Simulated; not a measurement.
## Geometry relaxation, with input and output: LuRh$_{2}$Si$_{2}$ (part 1 of 2)

The run: geometry relaxation of LuRh$_{2}$Si$_{2}$ (I4/mmm, 5 atoms in the cell). Method and program: DFT, PBE, plane waves, PAW, no spin polarisation.

The structure derives from an entry of the Crystallography Open Database.

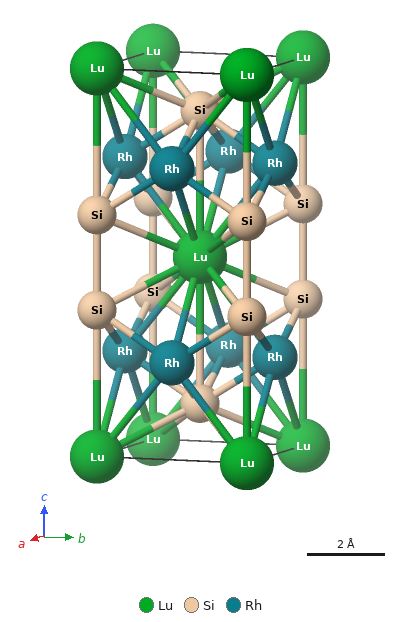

The structure as given in the input (ball-and-stick view of the cell 2 times as large as that of the calculation, set on its symmetry axes, seen slightly off an axis).

### Input file
```yaml
crystal:
  lattice:
    - [-2.0867028278, 2.0867028278, 5.0938867832]
    - [2.0867028278, -2.0867028278, 5.0938867832]
    - [2.0867028278, 2.0867028278, -5.0938867832]
  atoms:
    - { symbol: Lu, position: [0.0, 0.0, 0.0] }
    - { symbol: Si, position: [0.3773131311, 0.3773131311, 0.0] }
    - { symbol: Si, position: [0.6226868689, 0.6226868689, 0.0] }
    - { symbol: Rh, position: [0.75, 0.25, 0.5] }
    - { symbol: Rh, position: [0.25, 0.75, 0.5] }
basis:
  ecutwfc: 420
kpoints:
  mp_grid: { grid: [6, 6, 6] }
hamiltonian:
  xc: pbe
scf:
  occupations: { method: fermi_dirac, width: 0.15 }
output:
  forces: true
  stress: true
  eigenvalues: true
  write_density: true
  write_potential: true
  elf: true
  volumetric_format: npy
relax:
  adjacent_minimum: "off"
  f_tol: 0.01
  max_steps: 30
  cell: { stress_tol: 0.1, fix: [volume] }
```

Run as:
```bash
dft run input.yaml --threads 1 --pin off --max-ram 2560MiB --backend cpu --events-out ev --progress --plain --runs-dir out
```

### Log
```
band count auto-derived: 42 (N_el = 67.0; filled up to band 34; 41 by the electrons, moments and atoms)
Engine: dft, x86_64-unknown-linux-gnu
Pseudopotentials: kind: paw
Pseudopotential: Lu, paw, valence charge 25, recommended cutoff 420 eV (normal), Lu.paw
Pseudopotential: Si, paw, valence charge 4, recommended cutoff 420 eV (normal), Si.paw
Pseudopotential: Rh, paw, valence charge 17, recommended cutoff 420 eV (normal), Rh.paw
Functional definition: PBE
  parameter kappa = 0.804
  parameter beta = 0.06672455060314922
  exchange = pbe_x(kappa = kappa, mu = beta*pi^2/3)
  correlation = pbe_c(beta = beta)
Crystal: 5 atoms, lattice volume = 88.722 Å³
Basis set: ecut = 420 eV, 1677 PW (Γ), exchange–correlation on 80×80×80 points (8 copies of the dense FFT grid, shifted against one another)
Bands: 42, of which v1, the nominal top of the filled ones, is band 34 counted from 1 (33 counted from 0)
Symmetry: 16 space group operations
Space group: I4/mmm (ITA 139), of the structure as read, at distance tolerance 4.5e-5 Å
k-points: 30 of 216
Non-local potential: Lu, projectors of the file, l = 0: 3, l = 1: 2, l = 2: 2, l = 3: 3
Non-local potential: Si, projectors of the file, l = 0: 2, l = 1: 2, l = 2: 2
Non-local potential: Rh, projectors of the file, l = 0: 3, l = 1: 2, l = 2: 2, l = 3: 1
PAW form: soft (Blöchl's): semilocal exchange-correlation on the pseudo side does not see the compensation charge
PAW one-centre angular grid: Lu, 590 points (default); XC on 64 Gauss nodes
PAW one-centre angular grid: Si, 110 points (default); XC on 64 Gauss nodes
PAW one-centre angular grid: Rh, 590 points (default); XC on 64 Gauss nodes
Initial density: superposition of atomic densities (neutral atoms: chi_scale 0, normalization atom), corrected by the library's trained network
Initial wavefunctions: pseudopotential atomic-orbital guess
Functional: x = pbe(κ = 0.804, μ = 0.2195149727645171), c = pbe(β = 0.06672455060314922)
SCF iter   1: F=—  HF=-28814.949103 eV  |F-HF|=—  |Δ(HF+E_count)|=         —  Δρ=2.51e-3  dr2=3.98e-3  ethr=1.77e-3  ⟨swp⟩=7.0  Hψ=5774  notcnv=0
preconditioner: auto → Kerker (q_TF=auto, 2.604 Å⁻¹)  [metal: Δε(μ)=0.098 eV  Ē_g=10.184 eV  σ=0.150 eV  W_gap=0.16  n_scr=32 (ndim 8)  ℏωp=27.6 eV  f_vac=0.000  D(μ)=2.27/eV (n_scr^D=14)]
SCF iter   2: F=—  HF=-28814.945134 eV  |F-HF|=—  |Δ(HF+E_count)|=   3.97e-3  Δρ=1.42e-3  dr2=1.48e-3  ethr=5.94e-6  ⟨swp⟩=3.2  Hψ=3439  notcnv=0
SCF iter   3: F=—  HF=-28814.944538 eV  |F-HF|=—  |Δ(HF+E_count)|=   5.97e-4  Δρ=1.02e-3  dr2=9.34e-4  ethr=2.21e-6  ⟨swp⟩=3.0  Hψ=2045  notcnv=0
SCF iter   4: F=—  HF=-28814.944494 eV  |F-HF|=—  |Δ(HF+E_count)|=   4.33e-5  Δρ=3.57e-4  dr2=2.21e-4  ethr=1.39e-6  ⟨swp⟩=2.4  Hψ=1984  notcnv=0
SCF iter   5: F=—  HF=-28814.944435 eV  |F-HF|=—  |Δ(HF+E_count)|=   5.93e-5  Δρ=9.38e-5  dr2=2.05e-5  ethr=3.30e-7  ⟨swp⟩=2.0  Hψ=2058  notcnv=0
SCF iter   6: F=—  HF=-28814.944425 eV  |F-HF|=—  |Δ(HF+E_count)|=   9.73e-6  Δρ=2.38e-5  dr2=8.05e-7  ethr=3.06e-8  ⟨swp⟩=2.3  Hψ=2278  notcnv=0
SCF iter   7: F=—  HF=-28814.944425 eV  |F-HF|=—  |Δ(HF+E_count)|=   9.04e-8  Δρ=6.71e-6  dr2=4.16e-8  ethr=1.49e-10  ⟨swp⟩=12.4  Hψ=13565  notcnv=0
SCF iter   8: F=-28814.944425 eV  HF=-28814.944425 eV  |F-HF|=5.43e-8  |Δ(HF+E_count)|=   4.23e-9  Δρ=2.15e-6  dr2=4.81e-9  ethr=6.21e-11  ⟨swp⟩=9.2  Hψ=9110  notcnv=0
SCF 1 converged in 8 iterations: F = -28814.944425 eV  dr2 = 4.81e-9
  greatest PAW one-centre occupation: 1.000 electrons in one spin orbital (limit 2), on the Rh atom at site 4 (counted from 0), in its partial waves of l = 0
relax step   1: F+E_penalty+E_count = -28814.94442511 eV  Δ(F+E_penalty+E_count) = +0.000e0 eV  max|allowed force component| = 2.286e-1 eV/Å  Δτ_max = 0.0000 Å  P = -12.315 GPa  Ω = 88.722 Å³  fix = [volume]  reactions: volume -12.315 GPa  (8 SCF iters, dr2 threshold 1.00e-7 eV, accepted)
Initial density: handed on by an earlier stage of this run
Initial wavefunctions: those handed on with the density
iter 1 solved again at ethr=1.63e-6 eV; its pass at ethr=3.10e-3 eV (dr2=1.09e-3 eV) is discarded
SCF iter   1: F=—  HF=-28814.947630 eV  |F-HF|=—  |Δ(HF+E_count)|=         —  Δρ=9.04e-4  dr2=9.72e-4  ethr=1.63e-6  ⟨swp⟩=3.0  Hψ=6545  notcnv=0
preconditioner: auto → Kerker (q_TF=auto, 2.604 Å⁻¹)  [metal: Δε(μ)=0.119 eV  Ē_g=10.194 eV  σ=0.150 eV  W_gap=0.19  n_scr=32 (ndim 8)  ℏωp=27.6 eV  f_vac=0.000  D(μ)=2.30/eV (n_scr^D=14)]
SCF iter   2: F=—  HF=-28814.947541 eV  |F-HF|=—  |Δ(HF+E_count)|=   8.81e-5  Δρ=4.94e-4  dr2=4.08e-4  ethr=1.45e-6  ⟨swp⟩=1.2  Hψ=1307  notcnv=0
SCF iter   3: F=—  HF=-28814.947481 eV  |F-HF|=—  |Δ(HF+E_count)|=   6.02e-5  Δρ=1.13e-4  dr2=9.34e-6  ethr=6.09e-7  ⟨swp⟩=2.0  Hψ=1767  notcnv=0
SCF iter   4: F=—  HF=-28814.947485 eV  |F-HF|=—  |Δ(HF+E_count)|=   3.72e-6  Δρ=7.55e-5  dr2=6.45e-6  ethr=1.39e-8  ⟨swp⟩=3.1  Hψ=2754  notcnv=0
SCF iter   5: F=—  HF=-28814.947480 eV  |F-HF|=—  |Δ(HF+E_count)|=   5.52e-6  Δρ=3.39e-5  dr2=1.36e-6  ethr=9.63e-9  ⟨swp⟩=3.0  Hψ=2462  notcnv=0
SCF iter   6: F=-28814.947479 eV  HF=-28814.947479 eV  |F-HF|=1.80e-7  |Δ(HF+E_count)|=   1.49e-7  Δρ=1.11e-5  dr2=1.22e-7  ethr=7.46e-10  ⟨swp⟩=14.5  Hψ=14640  notcnv=0
SCF 2 converged in 6 iterations: F = -28814.947479 eV  dr2 = 1.22e-7
relax step   2: F+E_penalty+E_count = -28814.94747918 eV  Δ(F+E_penalty+E_count) = -3.054e-3 eV  max|allowed force component| = 6.045e-2 eV/Å  Δτ_max = 0.0119 Å  P = -12.053 GPa  Ω = 88.722 Å³  energy of the carried Pulay correction = -5.538e-18 eV  fix = [volume]  reactions: volume -12.053 GPa  (6 SCF iters, dr2 threshold 5.00e-7 eV, accepted)
iter 1 solved again at ethr=2.09e-7 eV; its pass at ethr=3.10e-3 eV (dr2=1.40e-4 eV) is discarded
SCF iter   1: F=—  HF=-28814.948025 eV  |F-HF|=—  |Δ(HF+E_count)|=         —  Δρ=3.25e-4  dr2=1.00e-4  ethr=2.09e-7  ⟨swp⟩=3.0  Hψ=6712  notcnv=0
preconditioner: auto → Kerker (q_TF=auto, 2.604 Å⁻¹)  [metal: Δε(μ)=0.123 eV  Ē_g=10.196 eV  σ=0.150 eV  W_gap=0.20  n_scr=32 (ndim 8)  ℏωp=27.6 eV  f_vac=0.000  D(μ)=2.27/eV (n_scr^D=14)]
SCF iter   2: F=—  HF=-28814.948007 eV  |F-HF|=—  |Δ(HF+E_count)|=   1.85e-5  Δρ=2.00e-4  dr2=4.62e-5  ethr=1.50e-7  ⟨swp⟩=1.0  Hψ=1261  notcnv=0
SCF iter   3: F=—  HF=-28814.947995 eV  |F-HF|=—  |Δ(HF+E_count)|=   1.18e-5  Δρ=3.95e-5  dr2=7.98e-7  ethr=6.89e-8  ⟨swp⟩=2.3  Hψ=1925  notcnv=0
SCF iter   4: F=—  HF=-28814.947995 eV  |F-HF|=—  |Δ(HF+E_count)|=   7.34e-8  Δρ=2.20e-5  dr2=2.52e-7  ethr=1.19e-9  ⟨swp⟩=3.0  Hψ=2862  notcnv=0
iter 5 did not close the SCF: its close was put off for the readings that it lacked (scf_convergence_deferred on its scf_iter line)
SCF iter   5: F=-28814.947994 eV  HF=-28814.947995 eV  |F-HF|=3.09e-8  |Δ(HF+E_count)|=   4.65e-7  Δρ=1.04e-5  dr2=5.45e-8  ethr=3.76e-10  ⟨swp⟩=3.0  Hψ=2514  notcnv=0
SCF iter   6: F=-28814.947994 eV  HF=-28814.947994 eV  |F-HF|=2.76e-9  |Δ(HF+E_count)|=   1.49e-8  Δρ=3.20e-6  dr2=5.68e-9  ethr=8.13e-11  ⟨swp⟩=10.3  Hψ=11506  notcnv=0
SCF 3 converged in 6 iterations: F = -28814.947994 eV  dr2 = 5.68e-9
relax step   3: F+E_penalty+E_count = -28814.94799449 eV  Δ(F+E_penalty+E_count) = -5.153e-4 eV  max|allowed force component| = 9.910e-4 eV/Å  Δτ_max = 0.0038 Å  P = -11.961 GPa  Ω = 88.722 Å³  energy of the carried Pulay correction = +3.101e-16 eV  fix = [volume]  reactions: volume -11.961 GPa  (6 SCF iters, dr2 threshold 2.28e-7 eV, accepted)
Initial wavefunctions: pseudopotential atomic-orbital guess (no wavefunctions were taken with the density)
iter 1 solved again at ethr=1.30e-7 eV; its pass at ethr=3.10e-3 eV (dr2=8.70e-5 eV) is discarded
SCF iter   1: F=—  HF=-28814.948002 eV  |F-HF|=—  |Δ(HF+E_count)|=         —  Δρ=1.20e-5  dr2=8.02e-9  ethr=1.30e-7  ⟨swp⟩=4.9  Hψ=10688  notcnv=0
eigensolver tolerance schedule: the retry pair's looser diagonalisation over-reported the residual by 10847.83 of it (diagonalisation noise at 0.83 of the residual, at the tolerance the schedule requests for it); recorded, not acted on — ethr = c·dr2/N_el stays at c = 1.0e-1
preconditioner: auto → Kerker (q_TF=auto, 2.604 Å⁻¹)  [metal: Δε(μ)=0.122 eV  Ē_g=10.196 eV  σ=0.150 eV  W_gap=0.20  n_scr=32 (ndim 8)  ℏωp=27.6 eV  f_vac=0.000  D(μ)=2.27/eV (n_scr^D=14)]
SCF iter   2: F=—  HF=-28814.948002 eV  |F-HF|=—  |Δ(HF+E_count)|=   2.12e-8  Δρ=6.13e-6  dr2=3.66e-9  ethr=1.20e-11  ⟨swp⟩=4.3  Hψ=4320  notcnv=0
SCF iter   3: F=—  HF=-28814.948002 eV  |F-HF|=—  |Δ(HF+E_count)|=   1.16e-7  Δρ=1.22e-6  dr2=5.55e-10  ethr=5.47e-12  ⟨swp⟩=1.3  Hψ=1314  notcnv=0
iter 4 did not close the SCF: its close was put off for the readings that it lacked (scf_convergence_deferred on its scf_iter line)
SCF iter   4: F=-28814.948002 eV  HF=-28814.948002 eV  |F-HF|=1.82e-11  |Δ(HF+E_count)|=   3.86e-9  Δρ=2.95e-7  dr2=6.47e-11  ethr=1.00e-12  ⟨swp⟩=2.0  Hψ=2126  notcnv=0
iter 5 did not close the SCF: its close was put off for the readings that it lacked (scf_convergence_deferred on its scf_iter line)
SCF iter   5: F=-28814.948002 eV  HF=-28814.948002 eV  |F-HF|=4.00e-11  |Δ(HF+E_count)|=  3.27e-11  Δρ=2.36e-7  dr2=2.31e-11  ethr=1.00e-12  ⟨swp⟩=2.0  Hψ=1611  notcnv=0
SCF iter   6: F=-28814.948002 eV  HF=-28814.948002 eV  |F-HF|=3.64e-12  |Δ(HF+E_count)|=  2.18e-11  Δρ=8.12e-8  dr2=2.40e-12  ethr=1.00e-12  ⟨swp⟩=7.6  Hψ=8935  notcnv=0
SCF 4 converged in 6 iterations: F = -28814.948002 eV  dr2 = 2.40e-12
relax step   4: F+E_penalty+E_count = -28814.94800196 eV  Δ(F+E_penalty+E_count) = -7.477e-6 eV  max|allowed force component| = 9.812e-4 eV/Å  Δτ_max = 0.0000 Å  P = -11.960 GPa  Ω = 88.722 Å³  fix = [volume]  reactions: volume -11.960 GPa  stress off target by 5.50e-3 GPa on what of the cell is left free  SCF on the basis re-selected at this cell (its energy is not comparable with the rows above)  (6 SCF iters)
```

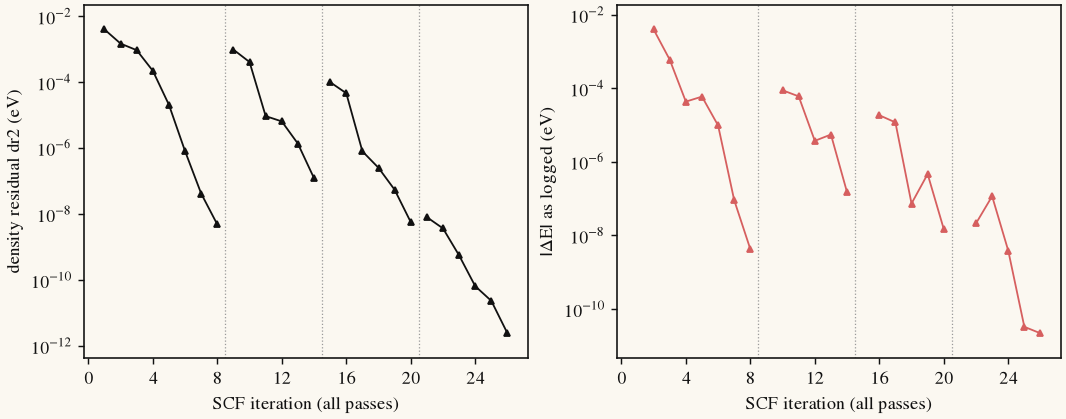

Convergence of the self-consistent field: density residual dr2 and size of the energy change against the SCF iteration. The dotted lines part the SCF passes of the relaxation: geometry steps, rejected trials and re-solves on a re-selected basis. The passes take 8, 6, 6 and 6 iterations.

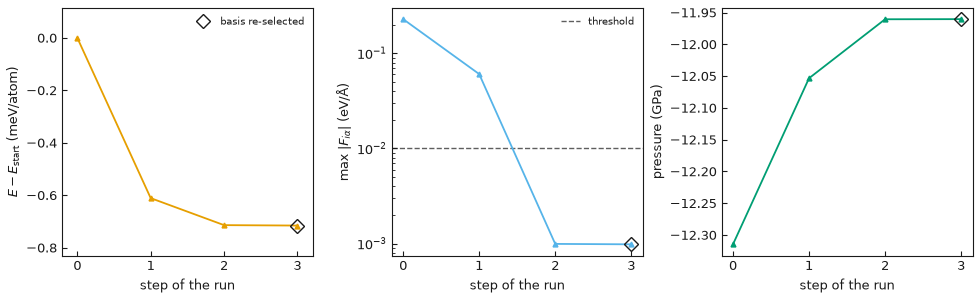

Progress of the relaxation, step by step (the first geometry is step 0 here and step 1 in the log).

Timing: the PBE fixed-volume relaxation behind this (5 atoms in its input) needed 36 s on one thread of AMD EPYC 7R43 (Zen 3), with a peak memory of 0.51 GiB. The host was shared, and the program was a development build.
